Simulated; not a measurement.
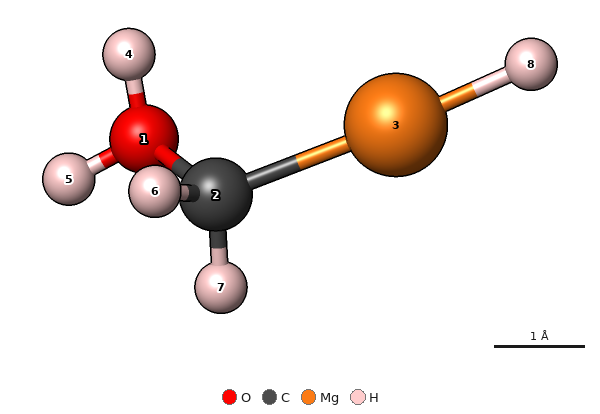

*The structure as given in the input (ball-and-stick view, seen at a tilt; atoms are numbered from 1 in the order of the input). Sticks mark near contacts.*

**Run report: CH$_{5}$MgO (charge +1), single-point calculation**

- system: CH$_{5}$MgO, charge +1
- method: RKS wB97M-V/def2-TZVPP

The geometry comes from this level: PBE0-D4/def2-TZVP.

## The program's output
```
Functional definition: wB97M-V
  name "wB97M-V"
  cite "Mardirossian & Head-Gordon, J. Chem. Phys. 144, 214110 (2016) doi:10.1063/1.4952647"
  cite "Becke, J. Chem. Phys. 107, 8554 (1997) doi:10.1063/1.475007"
  cite "Vydrov & Van Voorhis, J. Chem. Phys. 133, 244103 (2010) doi:10.1063/1.3521275"
  # Of w^i u^j: cxij and so on, Table III.
  parameter omega = 0.3/bohr
  parameter cx = 0.15
  parameter cx01 = 1.007
  parameter cx10 = 0.259
  parameter css00 = 0.443
  parameter css04 = -1.437
  parameter css10 = -4.535
  parameter css20 = -3.390
  parameter css43 = 4.278
  parameter cos00 = 1.000
  parameter cos10 = 1.358
  parameter cos20 = 2.924
  parameter cos21 = -8.812
  parameter cos60 = -1.390
  parameter cos61 = 9.142
  parameter b = 6.0
  parameter c = 0.01
  gx(w, u) = 1 - cx + cx01*u + cx10*w
  gss(w, u) = css00 + css04*u^4 + css10*w + css20*w^2 + css43*w^4*u^3
  gos(w, u) = cos00 + cos10*w + (cos20 + cos21*u)*w^2 + (cos60 + cos61*u)*w^6
  exchange = spin_sum(e_x_unif_sr(omega)*gx(b97_w, b97_u_x)) + cx*exact_x_sr(omega) + exact_x_lr(omega)
  correlation = spin_sum(e_c_pw_mod_same_spin*gss(b97_w, b97_u_same))
      + integral(e_c_pw_mod_opposite_spin*gos(b97_w_opposite, b97_u_opposite)) + vv10(b, c)
914 factors; their error is unknown
246 factors; integrals over basis functions are off by at most 4.1e-5 eV
mean field evaluation 1: about -8591.8070 eV, gradient 7.0e1 eV
mean field evaluation 2: about -8592.9491 eV, gradient 6.8e1 eV
mean field evaluation 4: about -8600.6453 eV, gradient 2.7e0 eV
mean field evaluation 8: about -8600.6661 eV, gradient 7.4e-2 eV
mean field evaluation 16: about -8600.6733 eV, gradient 4.3e-5 eV
mean field -8600.67327505 eV, -316.0689131124 hartree, gradient 4.3e-5 eV, S^2 0.000000; 0 other end points of the search recorded, 0 dependent functions left out
reference -8600.67333817 eV, -316.0689154319 hartree; 15, 15 occupied and 149, 149 virtual orbitals, 914 factors
Total energy: -8600.67333817 eV, -316.0689154319 hartree
```

This output came from the following input.

## Input file
```yaml
crystal:
  periodic: [false, false, false]
  atoms:
    - {symbol: O, position_ang: [-0.752689, 0.860035, -0.894270]}
    - {symbol: C, position_ang: [-0.145622, 0.459245, 0.465938]}
    - {symbol: Mg, position_ang: [-0.233412, -1.665690, 0.970954]}
    - {symbol: H, position_ang: [-0.298298, 0.458372, -1.650596]}
    - {symbol: H, position_ang: [-0.805366, 1.821458, -1.034355]}
    - {symbol: H, position_ang: [0.837590, 0.934989, 0.476324]}
    - {symbol: H, position_ang: [-0.787747, 1.020194, 1.148686]}
    - {symbol: H, position_ang: [-0.308937, -3.311062, 1.259720]}
basis:
  gaussian: {orbitals: def2-TZVPP}
total_charge: 1
hamiltonian: {xc: {name: wB97M-V}}
```

Run as:
```bash
dft run in.yaml --threads 2 --pin off --events-out ev --progress --plain --max-ram 4352MiB
```

## Results in brief

| quantity | value |
| --- | --- |
| outcome | converged |
| total energy | −8600.6733 eV |
| SCF solution under orbital rotations | stable |
| hardware | 2 threads of Arm Neoverse V1, 23 GiB of memory available, shared host |
| wall time | 7 s (CPU time 13 s) |
| peak memory | 0.39 GiB |
